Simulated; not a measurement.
## Single-point calculation of HF

The run: single-point calculation of HF. Method and program: RKS PBE-QIDH (frozen core)/def2-TZVPP.

The geometry comes from this level: PBE0-D4/def2-TZVP.

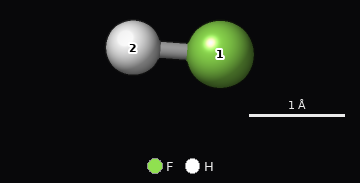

*The input geometry (ball-and-stick view, seen at an oblique angle; atoms are numbered from 1 in the order of the input).*

## The input
```yaml
crystal:
  periodic: [false, false, false]
  atoms:
    - {symbol: F, position_ang: [2.058251, -1.084154, 1.173428]}
    - {symbol: H, position_ang: [1.899333, -0.279094, 0.757351]}
basis:
  gaussian: {orbitals: def2-TZVPP}
hamiltonian: {xc: {name: PBE-QIDH}}
```

Machine: 4 threads of Arm Neoverse V1, 23 GiB of memory available, shared host.

Command:
```bash
dft run in.yaml --threads 4 --pin off --events-out ev --progress --plain --max-ram 9574MiB
```

## Output
```
Functional definition: PBE-QIDH
  name "PBE-QIDH"
  cite "Brémond, Sancho-García, Pérez-Jiménez & Adamo, J. Chem. Phys. 141, 031101 (2014) doi:10.1063/1.4890314"
  cite "Perdew, Burke & Ernzerhof, Phys. Rev. Lett. 77, 3865 (1996) doi:10.1103/PhysRevLett.77.3865"
  parameter a = 3^(-1/3)
  parameter c = 1/3
  exchange = (1 - a)*pbe_x + a*exact_x
  correlation = (1 - c)*pbe_c + c*(mp2_os + mp2_ss)
287 factors; integrals over basis functions are off by at most 1.0e-3 eV
mean field evaluation 1: about -2727.8657 eV, gradient 2.7e1 eV
mean field evaluation 2: about -2727.8657 eV, gradient 2.7e1 eV
mean field evaluation 4: about -2728.9209 eV, gradient 7.9e-1 eV
mean field evaluation 8: about -2728.9225 eV, gradient 4.7e-3 eV
mean field -2728.92248925 eV, -100.2860517497 hartree, gradient 3.8e-6 eV, S^2 0.000000; 0 other end points of the search recorded, 0 dependent functions left out
1 core orbitals not correlated: weight in the atoms' cores, before any rotation towards them, 1.000 or more for the frozen orbitals, at most 0.000 for the correlated occupied ones
reference -2728.92249260 eV, -100.2860518729 hartree; 4, 4 occupied and 40, 40 virtual orbitals, 287 factors
second order -8.07155195 eV of doubles, -0.00000000 eV of singles
Total energy: -2731.61300992 eV, -100.3849265606 hartree
```

## Key numbers

```tsv
quantity	value
outcome	converged
total energy	−2731.6130 eV
mean-field energy	−2728.9225 eV
SCF solution under orbital rotations	stable
peak memory	0.44 GiB
```

Time and hardware: the run behind this (2 atoms in its input) took 0.2 s of wall time on 4 threads of Arm Neoverse V1. The machine was shared with other jobs. The program was a development build.
